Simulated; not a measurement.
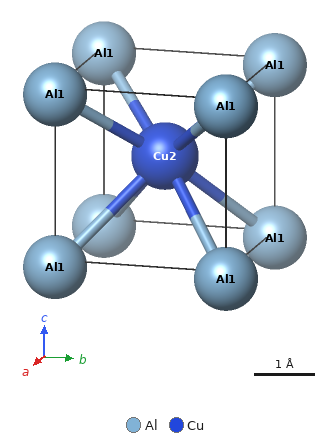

**Figure 1.** The input geometry (ball-and-stick view of the cell of the calculation, set on other vectors, seen slightly off an axis; atoms are numbered from 1 in the order of the input).

**Single-point calculation, with input and output: AlCu**

AlCu (P4mm, 2 atoms in the cell), computed with DFT PBE, scalar-relativistic, plane waves, PAW, PAW set soft_1, no spin polarisation.

The structure derives from a Materials Project entry. Figures and captions count atoms from 1; the log counts them from 0 in places.

Log:
```
Engine: dft, aarch64-unknown-linux-gnu
Pseudopotentials: kind: paw
Pseudopotential: Al, paw, valence charge 3, recommended cutoff 420 eV (normal), [file]
Pseudopotential: Cu, paw, valence charge 19, recommended cutoff 420 eV (normal), [file]
Functional definition: PBE
  parameter kappa = 0.804
  parameter beta = 0.06672455060314922
  exchange = pbe_x(kappa = kappa, mu = beta*pi^2/3)
  correlation = pbe_c(beta = beta)
Crystal: 2 atoms, lattice volume = 26.135 Å³
Basis set: ecut = 520 eV, 739 PW (Γ), exchange–correlation on 48×48×48 points (8 copies of the dense FFT grid, shifted against one another)
Bands: 15, of which v1, the nominal top of the filled ones, is band 11 counted from 1 (10 counted from 0)
Symmetry: 8 space group operations
Space group: P4mm (ITA 99), of the structure as read, at distance tolerance 3.0e-5 Å
k-points: 288 of 2744 (time reversal used)
Non-local potential: Al, projectors of the file, l = 0: 2, l = 1: 2, l = 2: 1
Non-local potential: Cu, projectors of the file, l = 0: 3, l = 1: 2, l = 2: 3, l = 3: 1
PAW form: soft (Blöchl's): semilocal exchange-correlation on the pseudo side does not see the compensation charge
PAW one-centre angular grid: Al, 110 points (default); XC on 64 Gauss nodes
PAW one-centre angular grid: Cu, 590 points (default); XC on 64 Gauss nodes
Initial density: superposition of atomic densities (chi_scale 0.1, normalization cell, long waves kept (reshape's long-wave potential 0.00 eV rms))
Initial wavefunctions: pseudopotential atomic-orbital guess
Functional: x = pbe(κ = 0.804, μ = 0.2195149727645171), c = pbe(β = 0.06672455060314922)
SCF iter   1: F=—  HF=-7165.270794 eV  |F-HF|=—  |Δ(HF+E_count)|=         —  Δρ=3.20e-1  dr2=1.83e1  ethr=3.10e-3  ⟨swp⟩=4.1  Hψ=19230  notcnv=0
preconditioner: auto → none  [metal: Δε(μ)=0.016 eV  Ē_g=8.511 eV  σ=0.150 eV  W_gap=0.06  n_scr=6 (ndim 8)  ℏωp=27.2 eV  f_vac=0.000  D(μ)=0.66/eV (n_scr^D=6)  sad-step TF]
SCF iter   2: F=—  HF=-7163.636345 eV  |F-HF|=—  |Δ(HF+E_count)|=    1.63e0  Δρ=1.56e-1  dr2=4.90e0  ethr=3.10e-3  ⟨swp⟩=2.3  Hψ=10012  notcnv=0  defer=8
SCF iter   3: F=—  HF=-7163.002287 eV  |F-HF|=—  |Δ(HF+E_count)|=   6.34e-1  Δρ=5.58e-2  dr2=5.78e-1  ethr=3.10e-3  ⟨swp⟩=2.7  Hψ=8639  notcnv=0  defer=8
SCF iter   4: F=—  HF=-7162.908919 eV  |F-HF|=—  |Δ(HF+E_count)|=   9.34e-2  Δρ=1.11e-2  dr2=2.88e-2  ethr=2.63e-3  ⟨swp⟩=2.2  Hψ=7418  notcnv=0  defer=18
SCF iter   5: F=—  HF=-7162.906466 eV  |F-HF|=—  |Δ(HF+E_count)|=   2.45e-3  Δρ=4.57e-3  dr2=4.17e-3  ethr=1.31e-4  ⟨swp⟩=2.1  Hψ=6520  notcnv=0  defer=18
SCF iter   6: F=—  HF=-7162.905823 eV  |F-HF|=—  |Δ(HF+E_count)|=   6.43e-4  Δρ=1.66e-3  dr2=5.44e-4  ethr=1.89e-5  ⟨swp⟩=1.0  Hψ=5718  notcnv=0  defer=18
SCF iter   7: F=—  HF=-7162.905733 eV  |F-HF|=—  |Δ(HF+E_count)|=   9.04e-5  Δρ=4.19e-4  dr2=3.25e-5  ethr=2.47e-6  ⟨swp⟩=1.2  Hψ=4442  notcnv=0  defer=18
SCF iter   8: F=—  HF=-7162.905730 eV  |F-HF|=—  |Δ(HF+E_count)|=   2.80e-6  Δρ=2.26e-5  dr2=9.27e-8  ethr=4.55e-10  ⟨swp⟩=7.9  Hψ=31902  notcnv=0
SCF iter   9: F=-7162.905730 eV  HF=-7162.905730 eV  |F-HF|=3.09e-11  |Δ(HF+E_count)|=   1.80e-8  Δρ=6.36e-7  dr2=6.87e-11  ethr=4.21e-10  ⟨swp⟩=5.2  Hψ=24515  notcnv=0
SCF 1 converged in 9 iterations: F = -7162.905730 eV  dr2 = 6.87e-11
  greatest PAW one-centre occupation: 0.999 electrons in one spin orbital (limit 2), on the Cu atom at site 1 (counted from 0), in its partial waves of l = 0
```

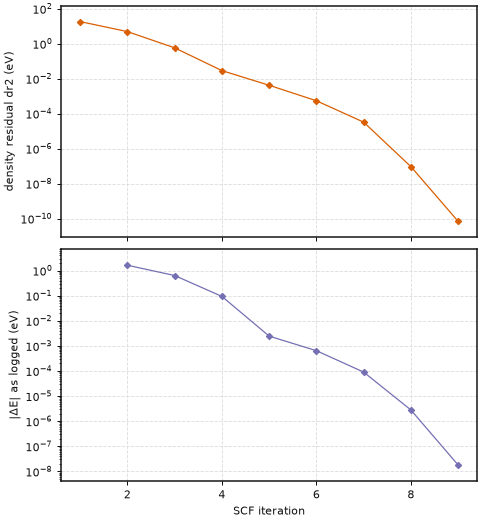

**Figure 2.** Convergence of the self-consistent field: density residual dr2 and size of the energy change against the SCF iteration. The residual falls at every step.

```
SCF converged after 9 iterations
Free energy (F): -7162.905730 eV
Harris-Foulkes:  -7162.905730 eV  (|F-HF|=3.09e-11)
Internal energy: -7162.897547 eV  (E = F + TS)
E sigma→0 (E₀):  -7162.901639 eV
Entropy (-TS):   -0.008183 eV (-4.091 meV/atom)
Fermi energy:    13.360983 eV
--- Per-component energies (eV) ---
  E_band       = -428.535247
  E_kinetic    = 286.948633
  E_local      = -5627.766148  (includes V_loc(G=0)·N_el)
  E_nonlocal   = 896.667434
  E_hartree    = 2438.983112
  E_xc         = -108.136493
  E_vxc        = -120.218196  (∫ρ·V_xc dr)
  E_paw        = -2282.773139  (= ΣΔE_a)
  E_vpaw       = -742.133746  (= ΣTr[D̂ρ^β])
  E_aug_tail   = 0.000377  (compensation charges beyond the density's cutoff)
  E_ewald      = -2766.821323
  E_smearing   = -0.008183  (= −TS)
  E_closure    = 0.000000  (closes the sum)
  Σ components = -7162.905730   (vs F -7162.905730, Δ=0.00e0)
--- Forces (eV/Å), atoms counted from 1 ---
  atom   1  Al     0.76809070     0.00000000     0.00000000
  atom   2  Cu    -0.76810104    -0.00000000     0.00000000
  max |Σ_I F_I| component: 1.03e-5 eV/Å
--- Stress (GPa, compression-positive) ---
        3.633347      -0.000000       0.000000
       -0.000000       4.985671       0.000000
        0.000000       0.000000       4.985671
  P = ⅓ Tr σ = 4.5349 GPa (45.349 kbar)
--- Band table (eV; the first three rows and the last of 288) ---
  k-point 0: bands = ["-100.7512", "-58.1139", "-58.1139", "-58.1018", "1.6389", "8.3076", "8.3281", "9.3901", "9.4113", "9.4113", "17.2707", "17.2707", "17.3173", "19.7102", "19.7188"]
  k-point 1: bands = ["-100.7512", "-58.1143", "-58.1139", "-58.1018", "1.7268", "8.3135", "8.3401", "9.3639", "9.3865", "9.4146", "16.2275", "17.3775", "17.4468", "19.7414", "20.5663"]
  k-point 2: bands = ["-100.7511", "-58.1156", "-58.1138", "-58.1017", "1.9897", "8.3159", "8.3763", "9.2937", "9.3189", "9.4222", "14.5656", "17.6917", "17.7588", "19.8280", "21.6143"]
  k-point 287: bands = ["-100.7498", "-58.1214", "-58.1214", "-58.1093", "7.7528", "7.7869", "7.7869", "9.8115", "9.8229", "13.9188", "13.9188", "14.0723", "15.1618", "15.7584", "15.7584"]
```

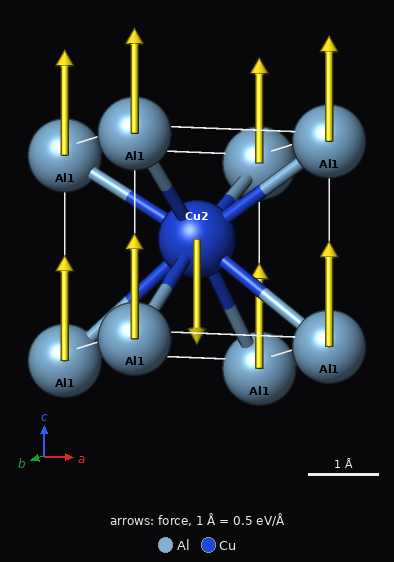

**Figure 3.** Forces on the atoms as yellow arrows (ball-and-stick view of the cell of the calculation, set on other vectors, seen at an oblique angle; atoms are numbered from 1 in the order of the input). The largest act on Cu2 (0.77 eV/Å); Al1 (0.77 eV/Å). The geometry is not a stationary point of this energy.

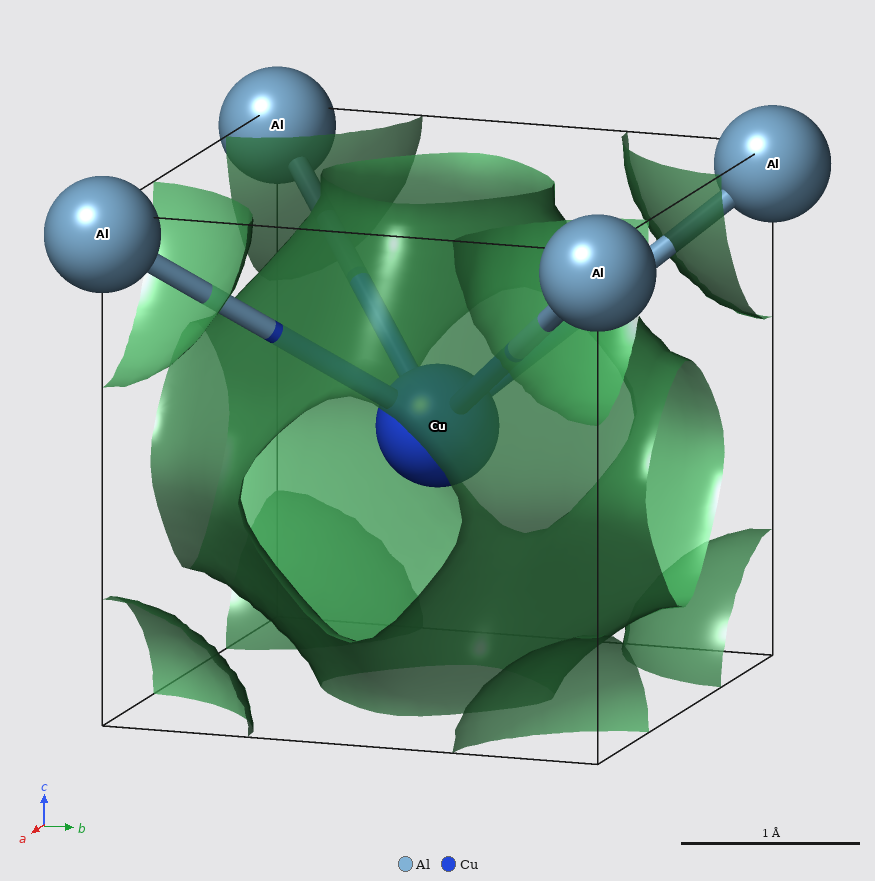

**Figure 4.** Isosurface of the electron localisation function at 0.4 (green), seen slightly off an axis. Only the valence region is drawn (cores and ρ < 0.01 e/Å³ removed). Sticks mark near contacts. The outline is the cell set on symmetry axes. Profiles from the grid: Al–Cu (2.47 Å): the ELF is about 0.45 at the midpoint, which marks nearly free electrons, as in a simple metal. Al–Cu (2.67 Å): the ELF is about 0.40 at the midpoint (nearly free electrons, as in a simple metal). In a PAW calculation such maps are meaningful between the atoms, not at the nuclei.

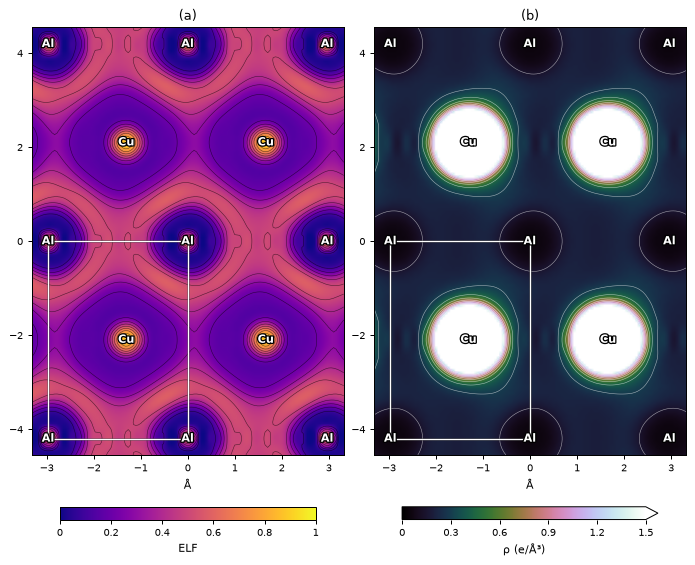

**Figure 5.** (a) ELF; (b) valence charge density (pseudo) on the (110) plane of the conventional cell. Al–Cu (2.47 Å): ρ is about 0.31 e/Å³ halfway; the ELF is about 0.45 at the midpoint (metallic bonding. Al–Cu (2.67 Å): ρ is about 0.23 e/Å³ halfway; the ELF is about 0.40 at the midpoint, as expected for metallic bonding. Away from the nuclei the density in this plane falls to 0.16 e/Å³ at its lowest. The strong features right at Cu lie inside the PAW spheres (semicore, d or f shells) and say nothing about bonding.

This output came from the following input.

Input:
```yaml
crystal:
  lattice:
    - [2.9676098965, 0.0, 0.0]
    - [0.0, 2.9676098965, 0.0]
    - [0.0, 0.0, 2.9676098965]
  atoms:
    - { symbol: Al, position: [-0.0407693074, 0.0, 0.0] }
    - { symbol: Cu, position: [0.5173105881, 0.5, 0.5] }
basis:
  ecutwfc: 520.0
kpoints:
  mp_grid: { grid: [14, 14, 14] }
hamiltonian:
  xc: pbe
  pseudopotentials: { kind: paw, paw: { folder: soft_1 } }
scf:
  occupations: { method: gaussian, width: 0.15 }
output:
  forces: true
  stress: true
  eigenvalues: true
  write_density: true
  write_potential: true
  elf: true
  volumetric_format: npy
```

Launch command:
```bash
dft run input.yaml --threads 1 --pin off --max-ram 2048MiB --backend cpu --events-out ev --progress --plain --runs-dir out
```

Summary:

| quantity | value |
| --- | --- |
| outcome | converged |
| space group (tolerance 0.01 Å) | P4mm (99) |
| electrons treated | 22 |
| free energy | −7162.9057 eV |
| Fermi energy | 13.361 eV |
| gap on the k-point mesh | none (metallic) |
| pressure | 4.53 GPa |
| largest force (length of the vector) | 0.768 eV/Å |
| hardware | 1 thread of Arm Neoverse N1, 98 GiB of memory available, shared host |
| wall time | 41 s |
| peak memory | 0.42 GiB |
